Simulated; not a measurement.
# PPbS3 (P2_1/c): spin-orbit coupling beyond the local functionals

Wanted: gaps of PPbS3 (P2_1/c) with and without spin-orbit coupling, with cost.

Method: density functionals with and without spin-orbit coupling, plane waves, PAW, in the unnamed code.

### Step 1. The starting structure

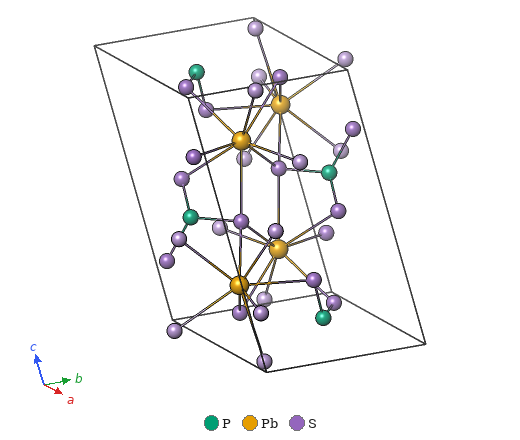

Start, viewed slightly off an axis; phosphorus teal, lead orange, sulfur purple. Some periodic images of atoms are drawn too.

The cell and positions are those that the Materials Project relaxed with its own functionals (PBE, PBE+U or r2SCAN), kept fixed. Spin-orbit coupling is left out unless a step names it. The default PAW set here is soft_2. Its files were made with PBE.

### Step 2. HSE06, 2×2×2 mesh

This step: DFT, HSE06, plane waves, PAW.

Contents of input.yaml:

```yaml
crystal:
  lattice:
    - [6.7201288317, 0.0, 0.0]
    - [0.0, 7.54168117, 0.0]
    - [-6.4445218151, 0.0, 9.405765524]
  atoms:
    - { symbol: P, position: [0.37214592, 0.39146235, 0.93454498] }
    - { symbol: P, position: [0.37214592, 0.10853765, 0.43454498] }
    - { symbol: P, position: [0.62785408, 0.60853765, 0.06545502] }
    - { symbol: P, position: [0.62785408, 0.89146235, 0.56545502] }
    - { symbol: Pb, position: [0.28345885, 0.87921129, 0.74889523] }
    - { symbol: Pb, position: [0.71654115, 0.37921129, 0.75110477] }
    - { symbol: Pb, position: [0.71654115, 0.12078871, 0.25110477] }
    - { symbol: Pb, position: [0.28345885, 0.62078871, 0.24889523] }
    - { symbol: S, position: [0.77680233, 0.80977658, 0.46243223] }
    - { symbol: S, position: [0.41051231, 0.79992893, 0.05934958] }
    - { symbol: S, position: [0.41051231, 0.70007107, 0.55934958] }
    - { symbol: S, position: [0.22319767, 0.30977658, 0.03756777] }
    - { symbol: S, position: [0.1348319, 0.49586517, 0.74069272] }
    - { symbol: S, position: [0.1348319, 0.00413483, 0.24069272] }
    - { symbol: S, position: [0.58948769, 0.20007107, 0.94065042] }
    - { symbol: S, position: [0.22319767, 0.19022342, 0.53756777] }
    - { symbol: S, position: [0.8651681, 0.50413483, 0.25930728] }
    - { symbol: S, position: [0.58948769, 0.29992893, 0.44065042] }
    - { symbol: S, position: [0.8651681, 0.99586517, 0.75930728] }
    - { symbol: S, position: [0.77680233, 0.69022342, 0.96243223] }
kpoints:
  mp_grid: { grid: [2, 2, 2] }
  band_path:
    path:
      - [0.0, 0.0, 0.0]
      - [0.0, 0.5, 0.0]
      - [0.0, 0.5, 0.5]
      - [0.0, 0.0, 0.5]
      - [-0.5, 0.0, 0.5]
      - [-0.5, 0.5, 0.5]
      - [-0.5, 0.5, 0.0]
      - [-0.5, 0.0, 0.0]
      - [-0.15, 0.0, 0.15]
      - [-0.5, 0.3, 0.0]
      - [-0.5, 0.35, 0.0]
    npoints: 1
hamiltonian:
  xc: hse06
scf:
  occupations: { method: fixed }
  n_extra_bands: 10
output:
  eigenvalues: true
```

On the command line:

```console
$ dft run input.yaml --threads 24 --pin off --max-ram 82944MiB --backend cuda --events-out ev --progress --plain --runs-dir out --devices 1 --max-vram 78GiB
```

Numbers of over 12 decimals in the logs are rounded to 6 here.

Log:

```text
scf.n_extra_bands = 10 over 74 filled bands (N_el = 148.0): the run solves 84 bands
GPUs: using 1 of 1 available (devices: 1).
Engine: dft, aarch64-unknown-linux-gnu
Pseudopotentials: kind: paw
Pseudopotential: P, paw, valence charge 5, recommended cutoff 420 eV (normal), P.paw
Pseudopotential: Pb, paw, valence charge 14, recommended cutoff 420 eV (normal), Pb.paw
Pseudopotential: S, paw, valence charge 6, recommended cutoff 420 eV (normal), S.paw
Functional definition: HSE06
  parameter a = 0.25
  parameter omega = 0.11/bohr
  exchange = pbe_x - a*pbe_x_sr(omega) + a*exact_x_sr(omega)
  correlation = pbe_c
davidson cushion auto → on  (no smearing: the cushion is to keep the highest requested band from converging to the state above it; pin scf.eigensolver.cushion to override)
[...]
Crystal: 20 atoms, lattice volume = 476.694 Å³
Basis set: ecut = 420 eV, 9317 PW (Γ)
Bands: 84, of which v1, the nominal top of the filled ones, is band 74 counted from 1 (73 counted from 0)
Symmetry: 4 space group operations
Space group: P21/c (ITA 14), of the structure as read, at distance tolerance 7.8e-5 Å
k-points: 8
Non-local potential: P, projectors of the file, l = 0: 2, l = 1: 2, l = 2: 2
Non-local potential: Pb, projectors of the file, l = 0: 2, l = 1: 2, l = 2: 2, l = 3: 2
Non-local potential: S, projectors of the file, l = 0: 2, l = 1: 2, l = 2: 2
PAW form: soft (Blöchl's): semilocal exchange-correlation on the pseudo side does not see the compensation charge
PAW frozen core: P, regenerated for the run's functional, and the local potential with it (the file was generated under x = pbe(κ = 0.804, μ = 0.219515), c = pbe(β = 0.066725))
PAW frozen core: Pb, regenerated for the run's functional, and the local potential with it (the file was generated under x = pbe(κ = 0.804, μ = 0.219515), c = pbe(β = 0.066725))
PAW frozen core: S, regenerated for the run's functional, and the local potential with it (the file was generated under x = pbe(κ = 0.804, μ = 0.219515), c = pbe(β = 0.066725))
PAW one-centre angular grid: P, 110 points (default); XC on 64 Gauss nodes
PAW one-centre angular grid: Pb, 590 points (default); XC on 64 Gauss nodes
PAW one-centre angular grid: S, 110 points (default); XC on 64 Gauss nodes
Initial density: superposition of atomic densities (neutral atoms: chi_scale 0, normalization atom), corrected by the library's trained network
Initial wavefunctions: pseudopotential atomic-orbital guess
[...]
Functional: x = pbe(κ = 0.804, μ = 0.219515), c = pbe(β = 0.066725), warm-up for x = pbe(κ = 0.804, μ = 0.219515) + 0.25 (exact − pbe) at short range (hse, ω = 0.207870 Å⁻¹), c = pbe(β = 0.066725); HSE06 as pw.x's `hse` composes it (authors' and Libxc's form: `xc: wpbeh`)
[...]
SCF 3 converged in 3 iterations: F = -61504.616222 eV  dr2 = 9.41e-8
hybrid outer 2: dexx = +4.825e-6 eV, tail = 2.20e-7 eV, Δε = 2.21e-3 eV (about 1.20e-4 eV left of the loop's levels)
[...]
NSCF: frozen V_eff on 11 k-points
hybrid SCF converged: 2 outer / 10 inner (+4 warm-up), last move |dexx| = 4.83e-6 eV, tail = 2.20e-7 eV
Stability not checked: this state was not tested for a lower state beside it, because the functional holds exact exchange (a hybrid, or Hartree-Fock), whose exchange loop this test does not read (fock_operator; see scf.lower_state_search)
Free energy (F): -61504.616222 eV
Frozen-core exchange: fock
Harris-Foulkes:  -61504.616222 eV  (|F-HF|=5.63e-9)
Internal energy: -61504.616222 eV  (E = F + TS)
E sigma→0 (E₀):  -61504.616222 eV
Fermi energy:    4.910967 eV
--- Per-component energies (eV) ---
  E_band       = -611.607547
  E_kinetic    = 2714.931614
  E_local      = -7091.494720  (includes V_loc(G=0)·N_el)
  E_nonlocal   = 1870.860202
  E_hartree    = 2668.462938
  E_xc         = -1843.382222
  E_vxc        = -1468.360370  (∫ρ·V_xc dr)
  E_exx        = -294.084380  (= α·E_x^exact, valence–valence)
  E_paw        = -51279.375798  (= ΣΔE_a)
  E_vpaw       = -1386.304913  (= ΣTr[D̂ρ^β])
  E_aug_tail   = 0.000233  (compensation charges beyond the density's cutoff)
  E_ewald      = -8250.434945
  E_core_change = -0.099143  (= ΣΔE_core)
  E_smearing   = -0.000000  (= −TS)
  E_closure    = -0.000000  (closes the sum)
  Σ components = -61504.616222   (vs F -61504.616222, Δ=0.00e0)
--- Band table (eV; the first three rows and the last of 8) ---
  k-point 0: bands = ["-12.7133", "-12.7073", "-12.6842", "-12.6748", "-12.6735", "-12.6667", "-12.6651", "-12.6623", "-12.6575", "-12.6570", "-12.6535", "-12.6514", "-12.6487", "-12.6413", "-12.6376", "-12.6368", "-12.6366", "-12.6353", "-12.6318", "-12.6296", "-11.9333", "-11.7085", "-10.5886", "-10.5740", "-8.6220", "-8.5491", "-8.5127", "-8.4282", "-8.2881", "-8.2301", "-8.1625", "-8.0453", "-5.5893", "-4.5120",  [...]
  k-point 1: bands = ["-12.7120", "-12.7120", "-12.6749", "-12.6749", "-12.6681", "-12.6681", "-12.6669", "-12.6669", "-12.6606", "-12.6606", "-12.6524", "-12.6524", "-12.6465", "-12.6465", "-12.6362", "-12.6362", "-12.6354", "-12.6354", "-12.6299", "-12.6299", "-11.8266", "-11.8266", "-10.5758", "-10.5758", "-8.6107", "-8.6107", "-8.4205", "-8.4205", "-8.2559", "-8.2559", "-8.1403", "-8.1403", "-5.1363", "-5.1363",  [...]
  k-point 2: bands = ["-12.6933", "-12.6933", "-12.6867", "-12.6867", "-12.6758", "-12.6758", "-12.6624", "-12.6624", "-12.6605", "-12.6605", "-12.6561", "-12.6561", "-12.6423", "-12.6423", "-12.6404", "-12.6404", "-12.6336", "-12.6336", "-12.6331", "-12.6331", "-11.7859", "-11.7859", "-10.6419", "-10.6419", "-8.6811", "-8.6811", "-8.4214", "-8.4214", "-8.1974", "-8.1974", "-8.1277", "-8.1277", "-4.9517", "-4.9517",  [...]
  k-point 7: bands = ["-12.7032", "-12.7032", "-12.6776", "-12.6776", "-12.6771", "-12.6771", "-12.6639", "-12.6639", "-12.6588", "-12.6588", "-12.6516", "-12.6516", "-12.6449", "-12.6449", "-12.6419", "-12.6419", "-12.6330", "-12.6330", "-12.6308", "-12.6308", "-11.7331", "-11.7331", "-10.6483", "-10.6483", "-8.7041", "-8.7041", "-8.5213", "-8.5213", "-8.3217", "-8.3217", "-8.1058", "-8.1058", "-4.6119", "-4.6119",  [...]
```

Wall time 17 s (1 × NVIDIA GB200 (shared by 2 runs) with 24 threads of Arm Neoverse V2, shared host); peak memory 2.1 GiB; 2.3 min of CPU time.

Reading the cycles: dr2 is the Hartree energy of the density residual (eV), the measure of convergence; HF is the Harris–Foulkes estimate of the energy, which meets the free energy F at convergence.

Numbers from this step:

```
gap                     : 3.076 eV
valence top at          : k = (-0.150, 0.000, 0.150)
conduction bottom at    : k = (-0.500, 0.300, 0.000)
least direct gap        : 3.148 eV
exact-exchange fraction : 0.25
```

The gap is indirect, with the least direct gap 0.07 eV higher.

### Step 3. HSE06+SOC, 2×2×2 mesh

The many-body steps leave out spin-orbit coupling, so its effect is taken from a two-component run, with twice the bands.

This step: DFT, HSE06 with spin-orbit coupling, plane waves, PAW.

Edit input.yaml of step 2 so:

```diff
@@ -46,3 +46,6 @@
   occupations: { method: fixed }
-  n_extra_bands: 10
+  n_extra_bands: 20
+magnetization:
+  noncollinear: true
+  spin_orbit: true
 output:
```

Log:

```text
[...]
GPUs: using 1 of 1 available (devices: 1).
[...]
non-collinear run that drives no moment, with spin-orbit: no starting moment large enough to seed its density (crystal.atoms[].spin), no starting occupations that ask for one, no magnetisation constraint and no magnetic field, so the semilocal B_xc is pinned to zero
[...]
Crystal: 20 atoms, lattice volume = 476.694 Å³
Basis set: ecut = 420 eV, 9317 PW (Γ)
Bands: 168, of which v1, the nominal top of the filled ones, is band 148 counted from 1 (147 counted from 0)
Symmetry: 4 space group operations + 4 with time reversal
[...]
k-points: 8
Projection manifold: j_resolved (fully-relativistic pseudo-atomic orbitals)
[...]
SCF iter   1: F=—  HF=-61636.954603 eV  |F-HF|=—  |Δ(HF+E_count)|=         —  Δρ=3.65e-2  dr2=7.39e0  dr2_m=0.00e0 (ungated)  ethr=1.00e-1  |M|=0.00e0 ∫|m|=0.00e0 μB  |m|>n=0.0e0 m-floor=0.0e0 τ_xc=0.0e0  β_m=0.30  ⟨swp⟩=4.0  Hψ=5590  notcnv=0
[...]
SCF iter   2: F=—  HF=-61635.893403 eV  |F-HF|=—  |Δ(HF+E_count)|=    1.06e0  Δρ=2.23e-2  dr2=1.96e0  dr2_m=0.00e0 (ungated)  ethr=5.00e-3  |M|=0.00e0 ∫|m|=0.00e0 μB  |m|>n=0.0e0 m-floor=0.0e0 τ_xc=0.0e0  β_m=0.43  ⟨swp⟩=5.4  Hψ=3952  notcnv=0
[...]
SCF iter   7: F=-61635.540385 eV  HF=-61635.540411 eV  |F-HF|=2.61e-5  |Δ(HF+E_count)|=   1.05e-4  Δρ=1.13e-4  dr2=6.27e-5  dr2_m=0.00e0 (ungated)  ethr=4.83e-7  |M|=0.00e0 ∫|m|=0.00e0 μB  |m|>n=0.0e0 m-floor=0.0e0 τ_xc=0.0e0  ⟨swp⟩=3.0  Hψ=3608  notcnv=0
[...]
hybrid outer 1: dexx = +6.926e-2 eV, tail = 1.93e-4 eV
[...]
SCF 3 converged in 5 iterations: F = -61545.646525 eV  dr2 = 4.92e-8
[...]
```

The job ended after 64 s (1 × NVIDIA GB200 (shared by 2 runs) with 24 threads; peak memory 4.5 GiB; 9.1 min of CPU time).

Numbers from this step:

| Property | Result |
| --- | --- |
| gap | 2.765 eV |
| valence top at | k = (-0.150, 0.000, 0.150) |
| conduction bottom at | k = (-0.500, 0.300, 0.000) |
| least direct gap | 2.826 eV |
| exact-exchange fraction | 0.25 |

The gap stands −0.31 eV against HSE06.

### Step 4. Together

Times are wall times on 1 × NVIDIA GB200 (shared by 2 runs) with 24 threads of Arm Neoverse V2, shared host, good to a factor of about two.

```tsv
level	gap (eV)	with coupling (eV)	change (eV)	time	with coupling
HSE06	3.08	2.77	−0.31	17 s	64 s
```

### Step 5. Summary of results

```json
{
 "HSE06": "3.08 eV",
 "HSE06+SOC": "2.77 eV"
}
```

Spin-orbit coupling changes the gap by −0.31 eV and the least direct gap by −0.32 eV.

[Paths, hosts, dates, memory and timing lines, banners, echoed tables and standing remarks are left out of the program output.]

[Logs are printed without paths, hosts, clocks, repeated set-up lines and the standing remarks that a program may print on its own settings, such as how far it seeks lower states.]

[Runs of the session that timed out or met a known fault of the program may be left out.]

[Cells called generated may have been cut or substituted from an entry of the Crystallography Open Database or the Materials Project.]

[Hosts, paths, dates, database ids (printed as entryN), source tags and the programs' standing remarks are cut or masked in the printed files.]
